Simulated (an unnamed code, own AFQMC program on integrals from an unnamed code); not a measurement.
# Si2H2 (singlet): AFQMC on the coupled-cluster ladder at scale of all distances = 1.112, cc-pVDZ, part 2 of 2

unnamed code, Gaussian basis, and an in-house AFQMC program on its integrals; all values are calculated; cc-pVDZ, frozen cores.

## Step 13: UHF

in.yaml reads:

```yaml
crystal:
  periodic: [false, false, false]
  atoms:
    - {symbol: Si, position_ang: [0.000000, 0.071273, 1.117990]}
    - {symbol: Si, position_ang: [0.000000, -0.005162, -1.217461]}
    - {symbol: H, position_ang: [0.000000, -0.424603, 2.702396]}
    - {symbol: H, position_ang: [0.000000, -1.417523, 0.069279]}
basis:
  gaussian: {orbitals: cc-pVDZ}
magnetization: {spin_polarized: true, initial_magnetization: 0}
hamiltonian: {xc: hf}
output: {orbitals: {seedname: orbitals}}
```

Launch:

```console
> dft run in.yaml --threads 1 --pin off --events-out ev --progress --plain --max-ram 1382MiB
```

What it wrote:

```text
Functional definition: HF
  name "HF"
  cite "Fock, Z. Phys. 61, 126 (1930) doi:10.1007/BF01340294"
  parent pbe
  exchange = exact_x
  correlation = 0
458 factors; integrals over basis functions are off by at most 1.4e-3 eV
mean field evaluation 1: about -15751.5292 eV, gradient 5.5e0 eV
mean field evaluation 2: about -15751.5448 eV, gradient 5.5e0 eV
mean field evaluation 4: about -15752.0175 eV, gradient 1.3e0 eV
mean field evaluation 8: about -15752.0394 eV, gradient 1.3e-3 eV
mean field evaluation 16: about -15752.0779 eV, gradient 3.9e-1 eV
mean field evaluation 32: about -15752.0895 eV, gradient 3.0e0 eV
mean field evaluation 64: about -15752.3115 eV, gradient 6.7e-1 eV
mean field evaluation 96: about -15752.1548 eV, gradient 3.3e-1 eV
mean field evaluation 128: about -15749.0069 eV, gradient 3.4e0 eV
mean field -15752.44388463 eV, -578.8916353702 hartree, gradient 5.1e-5 eV, S^2 0.789646; 5 other end points of the search recorded, 0 dependent functions left out
reference -15752.44388463 eV, -578.8916353702 hartree; 15, 15 occupied and 31, 31 virtual orbitals, 458 factors
Total energy: -15752.44388463 eV, -578.8916353702 hartree
```

Run time: 2.5 s. Hardware: 1 thread of Intel Xeon Platinum 8175M at 2.50GHz (Skylake/Cascade Lake), shared host.

From the report: ⟨S²⟩ of the determinant 0.790 (pure singlet: 0.00). The determinant of HF (⟨S²⟩ 0.79) is far from a pure spin state, so its energy mixes those of several spin states; that is harmless only where they are near-degenerate.

## Step 14: CCSD(T) on UHF

in.yaml, as its differences from that of step 13:

```diff
@@ -10,3 +10,2 @@
 magnetization: {spin_polarized: true, initial_magnetization: 0}
-hamiltonian: {xc: hf}
-output: {orbitals: {seedname: orbitals}}
+correlation: {method: ccsd_t, electrons: outside_noble_gas, hamiltonian_folder: ham}
```

Same command.

What it wrote, shortened:

```text
Functional definition: HF
  name "HF"
  cite "Fock, Z. Phys. 61, 126 (1930) doi:10.1007/BF01340294"
  parent pbe
[...]
458 factors; integrals over basis functions are off by at most 1.4e-3 eV
[...]
mean field -15752.44388463 eV, -578.8916353702 hartree, gradient 2.3e-6 eV, S^2 0.789644; 13 other end points of the search recorded, 0 dependent functions left out
determinant -15752.44388463 eV, -578.8916353702 hartree, with singles and doubles -15758.29296570 eV, -579.1065851350 hartree
determinant -15751.14749492 eV, -578.8439939269 hartree, with singles and doubles -15756.68115504 eV, -579.0473521856 hartree
determinant -15749.80652090 eV, -578.7947140407 hartree, with singles and doubles -15755.58008049 eV, -579.0068884424 hartree
determinant -15749.28865172 eV, -578.7756826994 hartree, with singles and doubles -15756.14714377 eV, -579.0277276334 hartree
determinant -15752.03941543 eV, -578.8767714014 hartree, with singles and doubles -15758.36770734 eV, -579.1093318393 hartree
10 core orbitals not correlated: weight in the atoms' cores, before any rotation towards them, 1.000 or more for the frozen orbitals, at most 0.000 for the correlated occupied ones
reference -15752.44388463 eV, -578.8916353702 hartree; 5, 5 occupied and 31, 31 virtual orbitals, 458 factors
second order -4.45117266 eV of doubles, -0.00000000 eV of singles
cycle   1  -5.85069783 eV  change   -1.6e-3 eV  update   8.2e-3
[...]
cycle  12  -5.88173843 eV  change   -1.5e-6 eV  update   2.4e-6
perturbative correction -0.35694077 eV, -0.0131173314 hartree
Total energy: -15758.68256383 eV, -579.1209026020 hartree
```

Wall time 11 s (1 thread of Intel Xeon Platinum 8175M at 2.50GHz (Skylake/Cascade Lake), shared host).

From the report: ⟨S²⟩ of the determinant 0.790 (pure singlet: 0.00); correlation -6.2387 eV; T1 0.096; largest double amplitude 0.20. The determinant of CCSD(T) (⟨S²⟩ 0.79) is far from a pure spin state, so its energy mixes those of several spin states; high orders of coupled cluster remove much of that, low ones don't.

This run also writes the integrals to the folder ham.

## Step 15: CCSDT(Q) on UHF

in.yaml, as its differences from that of step 14:

```diff
@@ -10,2 +10,2 @@
 magnetization: {spin_polarized: true, initial_magnetization: 0}
-correlation: {method: ccsd_t, electrons: outside_noble_gas, hamiltonian_folder: ham}
+correlation: {method: ccsdt_q, electrons: outside_noble_gas}
```

Same command.

What it wrote, shortened:

```text
Functional definition: HF
  name "HF"
  cite "Fock, Z. Phys. 61, 126 (1930) doi:10.1007/BF01340294"
  parent pbe
[...]
884 factors; integrals over basis functions are off by at most 2.4e-7 eV
[...]
mean field -15752.44391901 eV, -578.8916366337 hartree, gradient 2.1e-6 eV, S^2 0.789650; 13 other end points of the search recorded, 0 dependent functions left out
determinant -15752.44391901 eV, -578.8916366337 hartree, with singles and doubles -15758.29300424 eV, -579.1065865512 hartree
determinant -15751.14752656 eV, -578.8439950898 hartree, with singles and doubles -15756.68119988 eV, -579.0473538336 hartree
determinant -15749.80654934 eV, -578.7947150861 hartree, with singles and doubles -15755.58012128 eV, -579.0068899414 hartree
determinant -15749.28869984 eV, -578.7756844677 hartree, with singles and doubles -15756.14719925 eV, -579.0277296724 hartree
determinant -15752.03944323 eV, -578.8767724228 hartree, with singles and doubles -15758.36774705 eV, -579.1093332988 hartree
10 core orbitals not correlated: weight in the atoms' cores, before any rotation towards them, 1.000 or more for the frozen orbitals, at most 0.000 for the correlated occupied ones
reference -15752.44391901 eV, -578.8916366337 hartree; 5, 5 occupied and 31, 31 virtual orbitals, 884 factors
second order -4.45120970 eV of doubles, -0.00000000 eV of singles
cycle   1  -5.15852105 eV  change   -7.1e-1 eV  update   1.2e-1
[...]
cycle  23  -6.35163047 eV  change    5.9e-7 eV  update   3.0e-7
perturbative correction -0.05090166 eV, -0.0018706015 hartree
Total energy: -15758.84645114 eV, -579.1269253496 hartree
```

Wall time 37 s (1 thread of Intel Xeon Platinum 8175M at 2.50GHz (Skylake/Cascade Lake), shared host); peak memory 0.31 GiB.

From the report: ⟨S²⟩ of the determinant 0.790 (pure singlet: 0.00); correlation -6.4025 eV; T1 0.119; largest double amplitude 0.28. The determinant of CCSDT(Q) (⟨S²⟩ 0.79) is far from a pure spin state, so its energy mixes those of several spin states; high orders of coupled cluster remove much of that, low ones don't.

## Step 16: Phaseless AFQMC, CISD trial on UHF

It reads the integrals that the CCSD(T) run on this determinant wrote.

Launch:

```console
> afqmc ham --method phaseless --trial cisd --walkers 70 --populations 1 --least-time 40 --time-step 0.005 --steps-per-block 50 --equilibration-blocks 28 --max-blocks 300 --target-error 0.00038 --factor-cut 1e-05 --start spin_pure --seed 3314 --release-times 0.24,0.51,0.99,1.62,2.4 --release-step 0.03 --release-every 4 --taylor-order 6
```

What it wrote:

```text
orbitals 36  electrons 5 5  factors 270 of 458
reference energy -578.89163537 Eh
CCSD correlation -0.21614896 Eh in 14 cycles, weight of the determinant in the CISD state 0.6750
energy of the start -579.060402 Eh
 block  time / (1/Eh)  mean weight  energy / Eh
     1     0.250  1.0006  -579.075865
     2     0.500  0.9993  -579.086314
     3     0.750  1.0004  -579.098801
     4     1.000  1.0005  -579.106666
     5     1.250  1.0002  -579.107012
     6     1.500  0.9990  -579.111046
     7     1.750  1.0005  -579.110158
     8     2.000  1.0007  -579.114527
     9     2.250  0.9996  -579.119590
    10     2.500  1.0003  -579.119660
    11     2.750  0.9996  -579.123714
    16     4.000  0.9999  -579.116700
    21     5.250  1.0022  -579.126288
    26     6.500  0.9997  -579.115280
    31     7.750  1.0008  -579.116894
    36     9.000  1.0012  -579.119958
    41    10.250  0.9986  -579.119278
    46    11.500  0.9995  -579.131587
    51    12.750  1.0012  -579.128083
    56    14.000  1.0003  -579.135141
    61    15.250  0.9985  -579.124502
    66    16.500  0.9994  -579.124616
    71    17.750  1.0011  -579.120340
    76    19.000  0.9987  -579.122675
    81    20.250  1.0018  -579.133915
    86    21.500  0.9984  -579.126159
    91    22.750  0.9998  -579.125020
    96    24.000  1.0004  -579.127893
   101    25.250  0.9992  -579.122663
   106    26.500  0.9993  -579.125904
   111    27.750  1.0005  -579.149206
   116    29.000  1.0000  -579.133705
   121    30.250  1.0014  -579.129382
   126    31.500  1.0004  -579.127678
   131    32.750  0.9973  -579.125632
   136    34.000  0.9980  -579.124287
   141    35.250  1.0011  -579.129691
   146    36.500  1.0015  -579.129544
   151    37.750  0.9994  -579.131441
   156    39.000  0.9994  -579.129454
   161    40.250  1.0013  -579.124953
   166    41.500  1.0001  -579.123198
   171    42.750  1.0015  -579.123651
   176    44.000  0.9979  -579.131530
   181    45.250  1.0007  -579.137138
   186    46.500  0.9999  -579.126192
   191    47.750  0.9996  -579.124367
   196    49.000  1.0000  -579.121372
   201    50.250  1.0001  -579.106865
   206    51.500  1.0012  -579.132925
   211    52.750  1.0005  -579.119069
   216    54.000  0.9999  -579.121931
   221    55.250  1.0025  -579.115001
   226    56.500  1.0008  -579.126348
   231    57.750  0.9993  -579.126397
blocks merged  error / Eh  count
     1  0.000564  205
     2  0.000709  102
     4  0.000939  51
     8  0.001107  25
    16  0.001415  12
released: time / (1/Eh)  energy / Eh  error  mean overlap
  0.24  -579.126567  0.001376  1.0067
  0.51  -579.124864  0.001180  1.0190
  0.99  -579.125629  0.001301  1.0015
  1.62  -579.127128  0.001218  0.9858
  2.40  -579.127812  0.001258  0.9508
energy -579.126659 +/- 0.001107 Eh
```

Hardware: 1 thread of Intel Xeon Platinum 8175M at 2.50GHz (Skylake/Cascade Lake), shared host.

Energy -15758.8392 ± 0.0301 eV. Caveats: constraint bias not in the error; error above the target. The error still grows with block length (0.0255 to 0.0385 eV), so the bar may be too small.

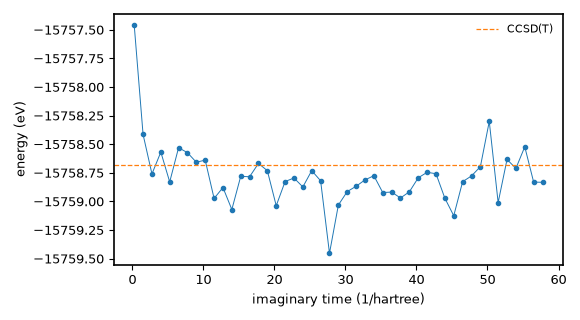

Block energies along the walk.

## Step 17: Phaseless AFQMC, single-determinant trial on UHF

It reads the integrals that the CCSD(T) run on this determinant wrote.

Launch:

```console
> afqmc ham --method phaseless --trial hf --walkers 140 --populations 1 --least-time 40 --time-step 0.005 --steps-per-block 20 --equilibration-blocks 112 --max-blocks 600 --target-error 0.00114 --factor-cut 1e-05 --start spin_pure --seed 8939 --taylor-order 6
```

What it wrote:

```text
orbitals 36  electrons 5 5  factors 270 of 458
reference energy -578.89163537 Eh
CCSD correlation -0.21614896 Eh in 14 cycles, weight of the determinant in the CISD state 0.6750
energy of the start -578.903246 Eh
 block  time / (1/Eh)  mean weight  energy / Eh
     1     0.100  1.0007  -578.932220
     2     0.200  1.0024  -578.955615
     3     0.300  1.0005  -578.977183
     4     0.400  1.0009  -578.993025
     5     0.500  1.0011  -579.012453
     6     0.600  1.0008  -579.032746
     7     0.700  1.0001  -579.042823
     8     0.800  1.0009  -579.051338
     9     0.900  1.0011  -579.059536
    10     1.000  1.0012  -579.065950
    18     1.800  1.0004  -579.087573
    35     3.500  1.0002  -579.126705
    52     5.200  1.0004  -579.129491
    69     6.900  0.9999  -579.142974
    86     8.600  1.0005  -579.128765
   103    10.300  1.0002  -579.109753
   120    12.000  0.9999  -579.131261
   137    13.700  1.0005  -579.124608
   154    15.400  1.0000  -579.118843
   171    17.100  1.0003  -579.142601
   188    18.800  0.9991  -579.124522
   205    20.500  0.9999  -579.132705
   222    22.200  0.9977  -579.118273
   239    23.900  1.0007  -579.165104
   256    25.600  1.0008  -579.120181
   273    27.300  1.0012  -579.116404
   290    29.000  1.0005  -579.122167
   307    30.700  1.0002  -579.097707
   324    32.400  0.9998  -579.117978
   341    34.100  0.9982  -579.130985
   358    35.800  0.9988  -579.103374
   375    37.500  1.0010  -579.138950
   392    39.200  0.9996  -579.119045
   409    40.900  1.0009  -579.146581
   426    42.600  0.9991  -579.134184
   443    44.300  0.9995  -579.110161
   460    46.000  1.0003  -579.116874
   477    47.700  0.9998  -579.112370
   494    49.400  1.0009  -579.136206
   511    51.100  0.9995  -579.117397
   528    52.800  1.0013  -579.104485
   545    54.500  0.9995  -579.123582
   562    56.200  1.0000  -579.123953
   579    57.900  1.0004  -579.123681
   596    59.600  1.0008  -579.125051
   613    61.300  0.9996  -579.111100
   630    63.000  0.9997  -579.114393
   647    64.700  1.0012  -579.130752
   664    66.400  0.9997  -579.111517
   681    68.100  0.9988  -579.133617
   698    69.800  1.0011  -579.150241
blocks merged  error / Eh  count
     1  0.000654  600
     2  0.000897  300
     4  0.001193  150
     8  0.001580  75
    16  0.002060  37
    32  0.002408  18
    64  0.002619  9
energy -579.124843 +/- 0.002408 Eh
```

Energy -15758.7898 ± 0.0655 eV. Caveats: constraint bias not in the error; error above the target.

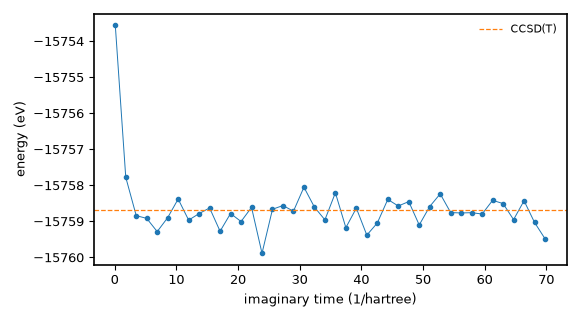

Block energies along the walk.

## Step 18: Free-projection AFQMC, CISD trial on UHF

It reads the integrals that the CCSD(T) run on this determinant wrote.

Launch:

```console
> afqmc ham --method free --trial cisd --walkers 70 --time-step 0.03 --max-blocks 80 --target-error 0.00038 --factor-cut 1e-05 --seed 9630 --times 0,0.21,0.42,0.81,1.2,1.8,2.4,3 --taylor-order 8
```

What it wrote:

```text
orbitals 36  electrons 5 5  factors 270 of 458
reference energy -578.89163537 Eh
CCSD correlation -0.21614896 Eh in 14 cycles, weight of the determinant in the CISD state 0.6750
repeat  energy at the last time / Eh  error
    10  -579.121308  0.002073
    20  -579.121630  0.001714
    30  -579.122330  0.001386
    40  -579.123006  0.001235
    50  -579.123657  0.001115
    60  -579.124089  0.001001
    70  -579.123863  0.000965
    80  -579.123798  0.000950
time / (1/Eh)  energy / Eh  error  mean overlap
  0.00  -579.108040  0.000318  1.4838
  0.21  -579.112008  0.000372  1.4858
  0.42  -579.115386  0.000443  1.4787
  0.81  -579.118676  0.000500  1.4827
  1.20  -579.120640  0.000575  1.4917
  1.80  -579.122006  0.000721  1.5110
  2.40  -579.122545  0.000776  1.5294
  3.00  -579.123798  0.000950  1.5626
energy -579.123798 +/- 0.000950 Eh
```

Energy -15758.7614 ± 0.0258 eV. Caveats: remainder of the start not in the error; start is not spin pure; error above the target.

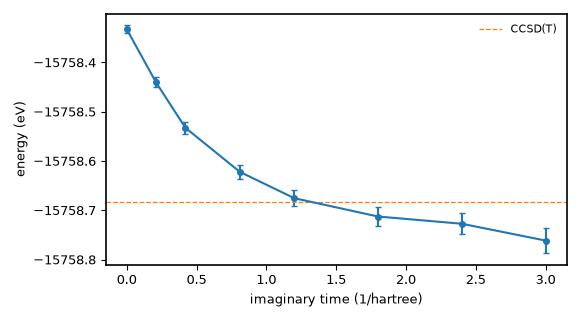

Energy against projection time, with error bars.

## Step 19: Free-projection AFQMC, single-determinant trial on UHF (settings varied)

It reads the integrals that the CCSD(T) run on this determinant wrote.

Launch:

```console
> afqmc ham --method free --trial hf --walkers 20 --time-step 0.5 --max-blocks 60 --target-error 0.00076 --factor-cut 1e-05 --seed 7920 --times 0,1,2,3 --taylor-order 4
```

What it wrote:

```text
orbitals 36  electrons 5 5  factors 270 of 458
reference energy -578.89163537 Eh
CCSD correlation -0.21614896 Eh in 14 cycles, weight of the determinant in the CISD state 0.6750
repeat  energy at the last time / Eh  error
    10  -579.112678  0.012142
    20  -579.129466  0.009853
    30  -579.122734  0.010081
    40  -579.122587  0.008235
    50  -579.118582  0.007143
    60  -579.115292  0.006204
time / (1/Eh)  energy / Eh  error  mean overlap
  0.00  -579.109657  0.002460  1.0000
  1.00  -579.111817  0.003793  0.8348
  2.00  -579.105198  0.005706  0.7255
  3.00  -579.115292  0.006204  0.6067
energy -579.115292 +/- 0.006204 Eh
```

Energy -15758.5299 ± 0.1688 eV. The run doesn't count as converged. Caveats: remainder of the start not in the error; start is not spin pure; error above the target.

## Step 20: All levels side by side

On the RHF determinant, counted from CCSDT(Q) (a yardstick, not exact):

```
                                                             level  energy (eV)  from CCSDT(Q) (kcal/mol)  statistical error (kcal/mol)
                                                                HF  -15752.0394                   +156.80                                       
                                                               MP2  -15757.4571                    +31.87                                       
                                                              CCSD  -15758.3676                    +10.87                                       
                                                           CCSD(T)  -15758.7588                     +1.85                                       
                                                          CCSDT(Q)  -15758.8391                      0.00                                       
Phaseless AFQMC, single-determinant trial, step 0.005, 140 walkers  -15758.7825                     +1.31                          2.11
          Free-projection AFQMC, CISD trial, step 0.03, 70 walkers  -15758.8189                     +0.47                          0.51
```

On the UHF determinant, counted from CCSDT(Q) (a yardstick, not exact):

```
                                                             level  energy (eV)  from CCSDT(Q) (kcal/mol)  statistical error (kcal/mol)
                                                                HF  -15752.4439                   +147.65                                       
                                                               MP2  -15756.8951                    +45.00                                       
                                                              CCSD  -15758.3256                    +12.01                                       
                                                           CCSD(T)  -15758.6826                     +3.78                                       
                                                          CCSDT(Q)  -15758.8465                      0.00                                       
               Phaseless AFQMC, CISD trial, step 0.005, 70 walkers  -15758.8392                     +0.17                          0.69
Phaseless AFQMC, single-determinant trial, step 0.005, 140 walkers  -15758.7898                     +1.31                          1.51
          Free-projection AFQMC, CISD trial, step 0.03, 70 walkers  -15758.7614                     +1.96                          0.60
```

The functionals' totals stand on their own zeros and serve differences with other points: PBE -15776.277 eV; r2SCAN -15782.627 eV; PBE0 -15777.456 eV; B3LYP -15785.231 eV; wB97M-V -15782.809 eV; B2PLYP -15777.056 eV.

## Step 21: Summary of results

The summary covers parts 1 to 2.

| quantity | value |
| --- | --- |
| CCSD(T) on RHF from CCSDT(Q) | +1.85 kcal/mol |
| Phaseless AFQMC, single-determinant trial on RHF from CCSDT(Q) | +1.31 ± 2.11 kcal/mol |
| Free-projection AFQMC, CISD trial on RHF from CCSDT(Q) | +0.47 ± 0.51 kcal/mol |
| CCSD(T) on UHF from CCSDT(Q) | +3.78 kcal/mol |
| Phaseless AFQMC, CISD trial on UHF from CCSDT(Q) | +0.17 ± 0.69 kcal/mol |
| Phaseless AFQMC, single-determinant trial on UHF from CCSDT(Q) | +1.31 ± 1.51 kcal/mol |
| Free-projection AFQMC, CISD trial on UHF from CCSDT(Q) | +1.96 ± 0.60 kcal/mol |

**Reading.** Free projection has no constraint; at the last time it gives +0.47 ± 0.51 kcal/mol. On UHF the phaseless walk with the CISD trial lies +0.17 kcal/mol from CCSDT(Q), within three error bars. Free projection has no constraint; at the last time it gives +1.96 ± 0.60 kcal/mol, and from a start that isn't spin pure other spins can mix in. Error bars are statistical and leave out the constraint, the time step and what remains of the start.
